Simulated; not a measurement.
Single-point calculation, with input and output: MgSiClO (charge +1)

The run: single-point calculation of MgSiClO, charge +1, SMILES Cl[Si+]1[O][Mg]1. Method and program: RKS B3LYP-D4/def2-TZVPP.

The geometry is a minimum found at another level. The geometry comes from this level: PBE0-D4/def2-TZVP.

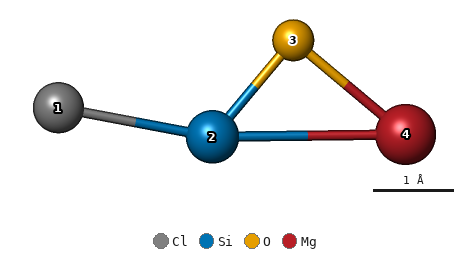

Figure 1. The structure as given in the input (ball-and-stick view, seen on its broad side; atoms are numbered from 1 in the order of the input). Sticks mark near contacts. Bond lengths as drawn: Cl–Si 2.00 Å, Mg–O 1.86 Å, Mg–Si 2.46 Å and O–Si 1.59 Å.

Input file:
```yaml
crystal:
  periodic: [false, false, false]
  atoms:
    - {symbol: Cl, position_ang: [-2.176836, -0.002398, 0.868125]}
    - {symbol: Si, position_ang: [-0.475742, 0.248251, -0.144156]}
    - {symbol: O, position_ang: [0.846356, -0.502160, 0.337579]}
    - {symbol: Mg, position_ang: [1.806222, 0.256297, -1.061549]}
basis:
  gaussian: {orbitals: def2-TZVPP}
total_charge: 1
hamiltonian: {xc: {name: B3LYP}, dispersion: d4}
```

Run on 2 threads of Arm Neoverse V1, 23 GiB of memory available, shared host.

Launch command:
```bash
dft run in.yaml --threads 2 --pin off --events-out ev --progress --plain --max-ram 4352MiB
```

The program's output:
```
Functional definition: B3LYP
  name "B3LYP"
  cite "Stephens, Devlin, Chabalowski & Frisch, J. Phys. Chem. 98, 11623 (1994) doi:10.1021/j100096a001"
  cite "Becke, Phys. Rev. A 38, 3098 (1988) doi:10.1103/PhysRevA.38.3098"
  cite "Lee, Yang & Parr, Phys. Rev. B 37, 785 (1988) doi:10.1103/PhysRevB.37.785"
  cite "Vosko, Wilk & Nusair, Can. J. Phys. 58, 1200 (1980) doi:10.1139/p80-159"
  parameter a0 = 0.2
  parameter ax = 0.72
  parameter ac = 0.81
  exchange = (1 - a0 - ax)*slater_x + ax*b88_x + a0*exact_x
  correlation = (1 - ac)*vwn_rpa_c + ac*lyp_c
1043 factors; their error is unknown
mean field evaluation 1: about -27869.6916 eV, gradient 1.1e2 eV
mean field evaluation 2: about -27661.9446 eV, gradient 2.1e2 eV
mean field evaluation 4: about -27886.9853 eV, gradient 3.2e1 eV
mean field evaluation 8: about -27889.3633 eV, gradient 2.5e-1 eV
mean field evaluation 16: about -27889.4151 eV, gradient 1.3e-4 eV
mean field -27889.41512307 eV, -1024.9171016482 hartree, gradient 5.1e-5 eV, S^2 0.000000; 0 other end points of the search recorded, 0 dependent functions left out
reference -27889.41537180 eV, -1024.9171107889 hartree; 25, 25 occupied and 122, 122 virtual orbitals, 1043 factors
Total energy: -27889.59516515 eV, -1024.9237180726 hartree
```

Summary:

- outcome: converged
- total energy: −27889.5952 eV
- mean-field energy: −27889.4154 eV
- dispersion energy: −0.1798 eV
- SCF solution under orbital rotations: stable
- wall time: 2.5 s (CPU time 4.8 s)
- peak memory: 0.32 GiB
